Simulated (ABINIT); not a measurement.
# Which band structure is which?

CdS and CdTe in one structure type (F4̄3m), both calculated in ABINIT with the PBE functional. They differ in one element alone, S and Te, which stand in one column of the periodic table. Each panel has its zero at its own valence-band top.

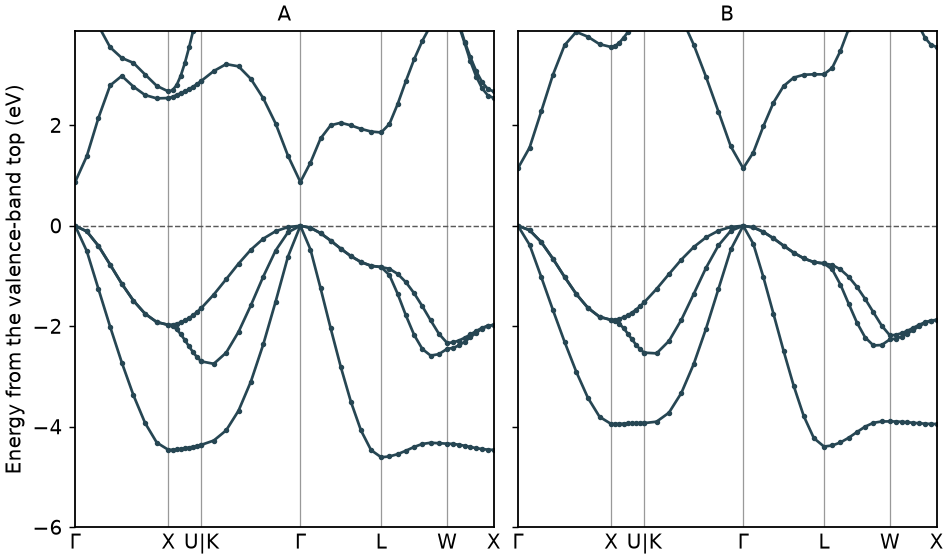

**Which panel shows which compound? The gap falls down the column in these runs.**

A is CdTe and B is CdS.

| compound | a (Å) | gap on the path (eV) | kind | valence top | conduction bottom |
| --- | --- | --- | --- | --- | --- |
| CdS | 5.83 | 1.14 | direct | Γ | Γ |
| CdTe | 6.41 | 0.87 | direct | Γ | Γ |

Both gaps are direct on this path. Spin–orbit coupling is left out, which matters most for the heaviest of them.

Measured cost of this study's runs, whether or not they are used above (ABINIT, PBE, 2 atoms, cutoff 47 Ha), on shared hosts:

| run | formula | k-mesh | hardware | wall time |
| --- | --- | --- | --- | --- |
| SCF | CdS | 6×6×6 | 8 MPI ranks of Arm Neoverse V2 | 11 s |
| bands | CdS | – | 8 MPI ranks of Arm Neoverse V2 | 15 s |
| SCF | CdTe | 6×6×6 | 4 MPI ranks of Arm Neoverse V1 | 37 s |
| bands | CdTe | – | 4 MPI ranks of Arm Neoverse V1 | 47 s |

Each time is that of one step. Some steps read the files of earlier runs, which need not all be listed here.
